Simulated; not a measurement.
# Mo_C in C (Fd-3m), charge −1, part 2 of 2

How does the lattice of C (Fd-3m) respond to Mo_C at charge −1, and which states lie at the filling edge? The model is a cell of 128 host atoms with 1 C taken out and 1 Mo put in.

Plane-wave PAW DFT, PBEsol; relaxation and single points of a defect supercell at fixed charge in a uniform background.

So far: The structure; Geometry, PBEsol.

## (2) Geometry, PBEsol (continued)

Level of this step: plane-wave PAW DFT, PBEsol; relaxation of all atoms of a defect supercell at fixed charge in a uniform background; PAW set soft_1.

Step by step:

| step | energy less that of the first step (eV) | largest force component (eV/Å) |
| --- | --- | --- |
| 1 | 0.0000 | 16.0697 |
| 2 | -15.6001 | 6.3683 |
| 3 | -18.5925 | 0.2879 |
| 4 | -18.6085 | 0.0506 |
| 5 | -18.6092 | 0.0346 |
| 6 | -18.6094 | 0.0147 |
| 7 | -18.6094 | 0.0055 |
| 8 | -18.6094 | 0.0018 |

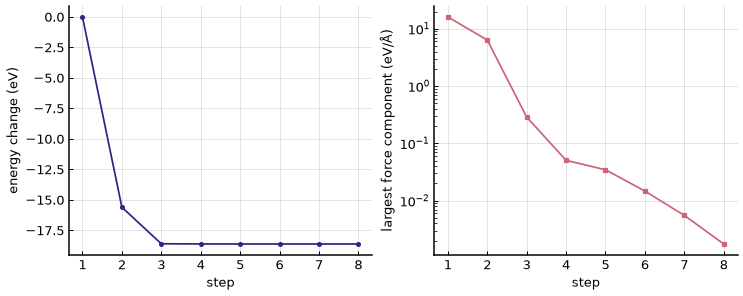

Energy and largest force along the relaxation.

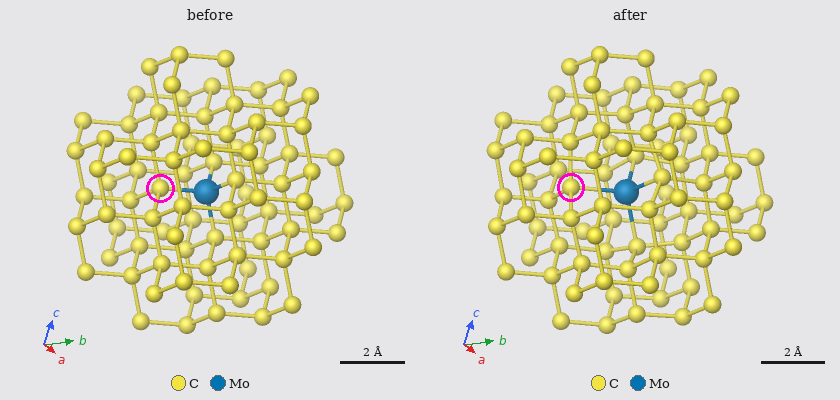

Before and after: the atoms that start within 5 Å of the centre. C78, which moves most, is ringed if it is among them.

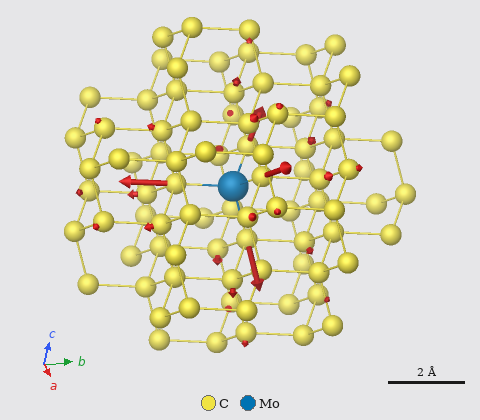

Displacements in the relaxation from the typed sites near the centre, exaggerated, the mean shift taken out; the longest in the cell stands for 0.31 Å.

The atoms that moved most (Å, from the sites as typed, ahead of the random displacement, the mean shift of all atoms taken out):

| atom | dx | dy | dz | length |
| --- | --- | --- | --- | --- |
| C78 | -0.184 | 0.179 | -0.183 | 0.315 |
| C84 | -0.184 | -0.183 | 0.179 | 0.315 |
| C86 | 0.185 | 0.177 | 0.177 | 0.311 |
| C54 | 0.182 | -0.171 | -0.171 | 0.302 |
| C77 | -0.050 | 0.021 | -0.043 | 0.069 |
| C83 | -0.049 | -0.043 | 0.021 | 0.069 |
| C93 | 0.048 | 0.023 | 0.040 | 0.067 |
| C87 | 0.048 | 0.040 | 0.023 | 0.067 |

The largest force component ends at 0.0018 eV/Å, within the tolerance of 0.02 eV/Å. The energy fell by 18.61 eV, counted from the randomly displaced start.

Neighbours of Mo85 at the end:

| atom | distance (Å) |
| --- | --- |
| C78 | 1.847 |
| C84 | 1.847 |
| C86 | 1.852 |
| C54 | 1.853 |
| C117 | 2.554 |
| C79 | 2.558 |
| C91 | 2.558 |
| C109 | 2.560 |
| C115 | 2.561 |
| C53 | 2.564 |
| C83 | 2.573 |
| C77 | 2.574 |
| C87 | 2.580 |
| C93 | 2.581 |
| C61 | 2.582 |
| C55 | 2.582 |

## (3) Levels and charges at this geometry

Defect states can disperse in a cell of this size, so the energy is taken again at a 2×2×2 shifted mesh, on the relaxed structure. This run also reports how far each state near the gap is spread, and the spin density at the nuclei.

The sampling is now a 2×2×2 shifted mesh.

File qm1_M1.point/input.yaml:

```yaml
crystal:
  checkpoint: "../qm1_M1.relax_smeared.run"
  host: checkpoint
total_charge: -1
basis:
  ecutwfc: 420
  xc_grid: 2
hamiltonian:
  xc: pbesol
  pseudopotentials: { kind: paw, paw: { folder: soft_1 }, xc_functional: pbe }
kpoints:
  mp_grid: { grid: [2, 2, 2], shift: [0.5, 0.5, 0.5] }
magnetization:
  spin_polarized: true
  initial_magnetization: 1
  spin_locking: { lock_magnetization: hard }
scf:
  occupations: { method: fermi_dirac, width: 0.01 }
  max_iter: 100
output:
  forces: true
  eigenvalues: true
  charged_corrections:
    epsilon: 5.87
    static_epsilon: 5.87
    defect_position: [0.5, 0.5, 0.5]
  eigenstates: { localisation: true }
  populations: true
  efg: {}
checkpoint:
  read: "../qm1_M1.relax_smeared.run"
  write: "../qm1_M1.point.run"
  compress: false
  write_wavefunctions: false
  write_every: 100000
```

Command:

```console
$ dft run input.yaml --threads 4 --pin off --max-ram 7536MiB --backend cpu --events-out ev --progress --plain --runs-dir out
```

Numbers of over 12 decimals in the logs are rounded to 6 here.

Log:

```text
[...]
Warning: the atoms were moved onto the symmetric positions of the space group found under crystal.symmetry.tolerance 1.0e-5 (fractional; [...]
Warning: checkpoint.read: the run can stay near the saved state's solution: 59 site(s) moved relative to the saved geometry (max |Δs| = 8.050e-6 fractional); [...]
crystal.checkpoint: the structure is that of <dir>, a `relax` run, at its step 8: its result, under pbesol at a charge of -1 e; 128 atoms read, 0 with a starting moment; crystal.structure_sha256 for this input is
Mo: output.efg is read without spin–orbit coupling, which moves field gradients at and beside such atoms by some per cent and up to a factor of two; PAW files take it under magnetization.noncollinear and magnetization.spin_orbit
[...]
Crystal: 128 atoms, lattice volume = 718.100 Å³
Basis set: ecut = 420 eV, 14163 PW (Γ), exchange–correlation on 144×144×144 points (8 copies of the dense FFT grid, shifted against one another)
Bands: 390, of which v1, the nominal top of the filled ones, is band 262 counted from 1 (261 counted from 0)
Symmetry: 2 space group operations
[...]
k-points: 3 of 8 (time reversal used)
[...]
Starting moments: Σ|m| = 1 μB on 128 of 128 sites; this step starts from the density that it was given
[...]
iter 1 solved again at ethr=1.77e-5 eV; its pass at ethr=3.10e-3 eV (dr2=9.25e-2 eV) is discarded
[...]
SCF iter   8: F=-36195.050539 eV  HF=-36195.050539 eV  |F-HF|=8.16e-9  |Δ(HF+E_count)|=   5.85e-8  Δρ=7.77e-7 (↑7.33e-7 ↓7.77e-7)  dr2=1.67e-8  dr2_m=1.09e-10  M=1.000 μB ∫|m|=1.107 μB  ethr=1.91e-11  ⟨swp⟩=10.7  Hψ=10769  notcnv=0
SCF 1 converged in 8 iterations: F = -36195.050539 eV  dr2 = 1.67e-8
[...]
SCF converged after 8 iterations
[...]
Magnetization: 1.0000 μB (262.0000 up, 261.0000 down)
Absolute magnetization: 1.1074 μB (∫|ρ↑−ρ↓|, with the PAW one-centre terms)
[...]
Per-site moments (μB) at R_I (Å): [(-9.680886521534687e-6, 0.634496), (-4.1953471125346177e-5, 0.634088), (-6.122877319595612e-5, 0.634031), [... 125 left out ...]
Free energy (F): -36195.050539 eV
[...]
Internal energy: -36195.048122 eV  (E = F + TS)
E sigma→0 (E₀):  -36195.049331 eV
Entropy (-TS):   -0.002418 eV (-0.019 meV/atom)
Fermi energy:    17.038488 (↑ 17.416849, ↓ 17.038488) eV
[...]
--- Forces (eV/Å), atoms counted from 1 ---
  atom   1  C      0.03159503     0.03155909     0.03155909
  atom   2  C     -0.02749970    -0.03199865    -0.03199865
  [... 50 atoms left out ...]
  atom  53  C      0.18329117    -0.08863545    -0.08863545
  atom  54  C     -0.24769773    -0.02611234    -0.02611234
  [... 23 atoms left out ...]
  atom  78  C     -0.05441927    -0.14768228     0.09737445
  atom  79  C     -0.14287895     0.30581545    -0.19731677
  [... 4 atoms left out ...]
  atom  84  C     -0.05441927     0.09737445    -0.14768228
  atom  85  Mo     0.24784958     0.07498868     0.07498868
  atom  86  C     -0.08291206    -0.10393807    -0.10393807
  [... 4 atoms left out ...]
  atom  91  C     -0.14287895    -0.19731677     0.30581545
  [... 17 atoms left out ...]
  atom 109  C     -0.00034028     0.14652101    -0.11700936
  [... 7 atoms left out ...]
  atom 117  C      0.04855348     0.17978123     0.17978123
  [... 11 atoms left out ...]
  max |Σ_I F_I| component: 6.66e-5 eV/Å
--- PAW observables at the nuclei: V_zz in 10²¹ V/m², potentials from the cell's mean, atoms counted from 1 ---
  [... 104 lines on atoms farther from the defect left out ...]
  atom  53  C  V_zz =    -0.745270   η = 0.0411   by run symmetry: allowed
            electrostatic potential = -419.861817 V   contact ρ = 860.142851 e/Å³   contact ρ_s (e/Å³): all electrons +0.185657, valence +0.194300
  atom  54  C  V_zz =    -4.506607   η = 0.0239   by run symmetry: allowed
[...]
atom  78  C  V_zz =    -4.532877   η = 0.0087   by run symmetry: allowed
[...]
atom  79  C  V_zz =    -0.752327   η = 0.0560   by run symmetry: allowed
[...]
atom  84  C  V_zz =    -4.532877   η = 0.0087   by run symmetry: allowed
[...]
atom  85  Mo V_zz =    +2.920626   η = 0.0234   by run symmetry: allowed
[...]
atom  86  C  V_zz =    -4.483918   η = 0.0172   by run symmetry: allowed
[...]
atom  91  C  V_zz =    -0.752327   η = 0.0560   by run symmetry: allowed
[...]
atom 109  C  V_zz =    -0.820317   η = 0.1026   by run symmetry: allowed
[...]
atom 117  C  V_zz =    -0.763929   η = 0.0391   by run symmetry: allowed
[...]
--- Charged-cell corrections in eV (Makov–Payne, q = -1.000 e, ε = 5.870) ---
[...]
E_corr1          = +0.395605  (monopole, q²α_M/2εL)
[...]
--- Band table (eV; the first three rows and the last of 6) ---
[...]
[... further k-points left out ...]
--- Löwdin populations: 128 sites ---
  site symbol       q [e]    m [muB]
     0      C      3.9923    -0.0000
     1      C      3.9926    -0.0001
  [... 50 atoms left out ...]
    52      C      3.9953     0.0168
    53      C      4.1309    -0.0144
  [... 23 atoms left out ...]
    77      C      4.1273    -0.0139
    78      C      3.9955     0.0159
  [... 4 atoms left out ...]
    83      C      4.1273    -0.0139
    84     Mo     13.6545     0.8728
    85      C      4.1292    -0.0143
  [... 4 atoms left out ...]
    90      C      3.9955     0.0159
  [... 17 atoms left out ...]
   108      C      3.9998     0.0119
  [... 7 atoms left out ...]
   116      C      3.9956     0.0163
  [... 11 atoms left out ...]
  spilling = 0.003371 (of n_electrons = 523.000000)
```

Run time: 2.9 min. Hardware: 4 threads of Arm Neoverse V2, shared host; peak memory 5.4 GiB; 11 min of CPU time.

Reading the cycles: dr2 is the Hartree energy of the density residual (eV), the measure of convergence; HF is the Harris–Foulkes estimate of the energy, which meets the free energy F at convergence.

Under PBEsol at a 2×2×2 shifted mesh the largest force component on this structure is 0.31 eV/Å, so it isn't at rest in these settings.

From eigenstates.tsv, first k-point; energies on the run's zero. The participation number counts the atoms that a state is spread over, of 128; bands count from 0.

| spin | band | energy (eV) | occupation | participation | largest share on | share |
| --- | --- | --- | --- | --- | --- | --- |
| down | 256 | 13.381 | 1.00 | 16.4 | Mo85 | 0.14 |
| down | 257 | 13.835 | 1.00 | 22.9 | Mo85 | 0.15 |
| down | 258 | 13.838 | 1.00 | 19.4 | Mo85 | 0.16 |
| down | 259 | 13.921 | 1.00 | 11.7 | C86 | 0.22 |
| down | 260 | 16.925 | 1.00 | 3.6 | Mo85 | 0.52 |
| down | 261 | 16.988 | 0.99 | 3.7 | Mo85 | 0.51 |
| down | 262 | 18.309 | 0.00 | 111.8 | Mo85 | 0.02 |
| down | 263 | 18.319 | 0.00 | 112.5 | Mo85 | 0.02 |
| down | 264 | 18.379 | 0.00 | 107.9 | Mo85 | 0.02 |
| down | 265 | 18.412 | 0.00 | 118.0 | Mo85 | 0.02 |
| down | 266 | 18.416 | 0.00 | 119.8 | C23 | 0.01 |
| up | 256 | 13.309 | 1.00 | 19.3 | Mo85 | 0.13 |
| up | 257 | 13.768 | 1.00 | 28.4 | Mo85 | 0.14 |
| up | 258 | 13.771 | 1.00 | 25.1 | Mo85 | 0.15 |
| up | 259 | 13.843 | 1.00 | 12.6 | C86 | 0.21 |
| up | 260 | 16.317 | 1.00 | 3.2 | Mo85 | 0.55 |
| up | 261 | 16.444 | 1.00 | 3.3 | Mo85 | 0.55 |
| up | 262 | 18.293 | 0.00 | 111.3 | Mo85 | 0.02 |
| up | 263 | 18.304 | 0.00 | 111.6 | Mo85 | 0.02 |
| up | 264 | 18.363 | 0.00 | 99.5 | Mo85 | 0.03 |
| up | 265 | 18.399 | 0.00 | 115.9 | C54 | 0.01 |
| up | 266 | 18.405 | 0.00 | 114.6 | C33 | 0.01 |

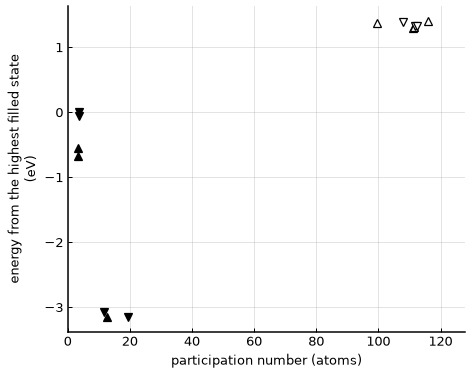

States next to the filling edge at the first k-point: energy against spread. Filled marks are occupied, open marks empty; triangles up and down are the spins.

Valence electrons by atom (Löwdin), nearest atoms first, with the excess over far atoms of the same element, which can also hold differences between inequivalent host sites (the log counts sites from 0):

| atom | distance from the centre (Å) | electrons | excess |
| --- | --- | --- | --- |
| Mo85 | 0.01 | 13.655 | - |
| C54 | 1.84 | 4.131 | 0.138 |
| C78 | 1.85 | 4.127 | 0.135 |
| C84 | 1.85 | 4.127 | 0.135 |
| C86 | 1.85 | 4.129 | 0.137 |
| C79 | 2.56 | 3.995 | 0.003 |
| C53 | 2.56 | 3.995 | 0.003 |
| C91 | 2.56 | 3.995 | 0.003 |

The largest moments in the atoms' spheres: Mo85 0.37, C53 0.01, C117 0.01, C91 0.01, C79 0.01, C115 0.01 μB.

Contact couplings A = (2/3) μ0 ge μB gN μN ρs / (2S h), for each element's most abundant magnetic isotope:

| atom | isotope | distance from the centre (Å) | contact spin density (e/Å³) | A (MHz) |
| --- | --- | --- | --- | --- |
| Mo85 | 95Mo | 0.01 | -0.833 | 36.1 |
| C117 | 13C | 2.56 | 0.187 | 31.2 |
| C53 | 13C | 2.56 | 0.186 | 30.9 |
| C79 | 13C | 2.56 | 0.165 | 27.5 |
| C91 | 13C | 2.56 | 0.165 | 27.5 |
| C87 | 13C | 2.58 | 0.111 | 18.4 |
| C93 | 13C | 2.58 | 0.111 | 18.4 |
| C77 | 13C | 2.57 | 0.110 | 18.3 |
| C83 | 13C | 2.58 | 0.110 | 18.3 |
| C109 | 13C | 2.57 | 0.0985 | 16.4 |

From the caveats of place-levels on the PBEsol run of this state at a 2×2×2 shifted mesh, each cut to its opening words:

- charge −1 (1 μB): its alignment with the host at atomic sites is doubtful: the mean over the far sites moves by +0.0625 eV from their farther parts to their nearer, more than [...]

## (4) Results

- charge: −1
- total moment: 1.00 μB, locked in the input
- energy gained in the first finished relaxation of this state as set up: 18.61 eV, from the randomly displaced start
- largest displacement from the ideal sites: 0.31 Å
- neighbours of Mo85: C 1.85, C 1.85, C 1.85, C 1.85, C 2.55, C 2.56, C 2.56, C 2.56, C 2.56, C 2.56, C 2.57, C 2.57, C 2.58, C 2.58 Å
- correction by place-levels, image charge and alignment (PBEsol): 0.00 eV
- move of Mo85 off its site: 0.01 Å
- states at the filling edge: filled in part

In words: At charge −1 the cell relaxes by 18.61 eV from its start (a figure that depends in part on that start) in its first finished relaxation; after the last one (PBEsol) atoms stand up to 0.31 Å from the ideal sites. place-levels (PBEsol) holds charge −1 at 1 μB, and puts (0/−1) at 3.16 eV above the valence top, with a gap of 4.02 eV. The energy fell by 18.609 eV from the randomly displaced start; against the sites as typed, C78 ends farthest off, by 0.31 Å, once the mean shift is taken out. Against a neutral run at the same places, place-levels reads the difference in charge as narrow (1.00 Å where it is widest against the cell, wide from 1.42 Å); the carrier so read can be that of either run. Under PBEsol at a 2×2×2 shifted mesh, some levels at the filling edge are filled in part, under a smearing of 0.01 eV. Fixed occupations did not converge here, and a width of 0.01 eV did. Limits: PBEsol makes the gap too small and tends to spread out bound carriers; force components of up to 0.31 eV/Å remain in a run at the final settings.

[Logs are printed without paths, hosts, clocks, repeated set-up lines and the standing remarks that a program may print on its own settings, such as how far it seeks lower states.]

[Hosts, paths, dates, database ids (printed as entryN), source tags and the programs' standing remarks are cut or masked in the printed files.]

[A defect's name tells the site on which it was built; relaxed atoms can leave that site.]

[For some hosts the program warned that the k-mesh of the response run may be too coarse for force constants and the static dielectric constant; such warnings are not shown here.]
